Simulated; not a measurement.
# B on the Mg site in MgF₂: how the atoms around it move

B on the Mg site in MgF₂, a crystal with space group P4₂/mnm: charge state −1, in a supercell of 72 atoms. The atoms were relaxed with PBEsol.

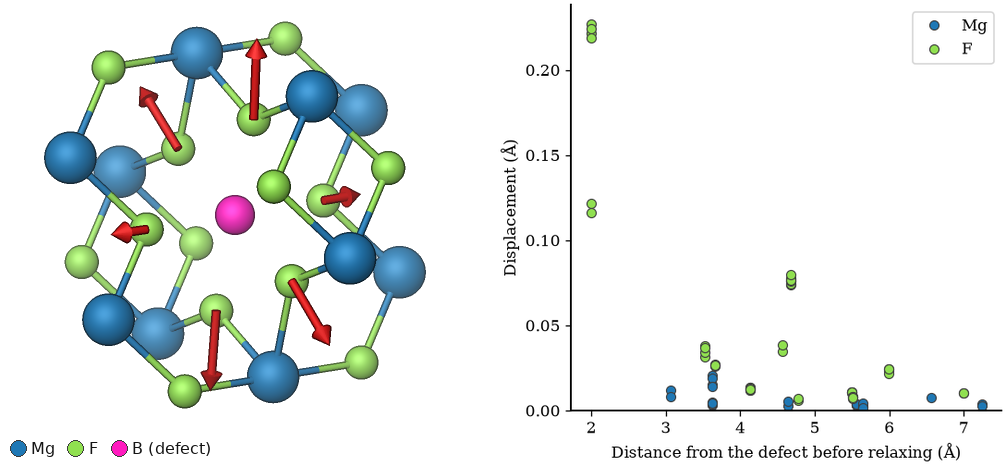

Left: the surroundings of the defect before relaxing, with arrows 7 times as long as the displacements. Right: how far each other atom moves.

The nearest neighbours of the B atom are six F. Their distance from it grows from 2.00 to 2.18 Å on average. They don't all do so alike: afterwards they lie between 2.10 and 2.23 Å away. The largest displacement of another atom is 0.23 Å; beyond 4.6 Å, half the shortest distance between a defect and its periodic image, no atom moves by more than 0.08 Å.

Cost of the run (relaxation of atoms, PBEsol, Mg23BF48, 72 atoms, charge -1, k-mesh 1×1×1, cutoff 420 eV): 81 s of wall time on 4 threads of Arm Neoverse V1, shared host.
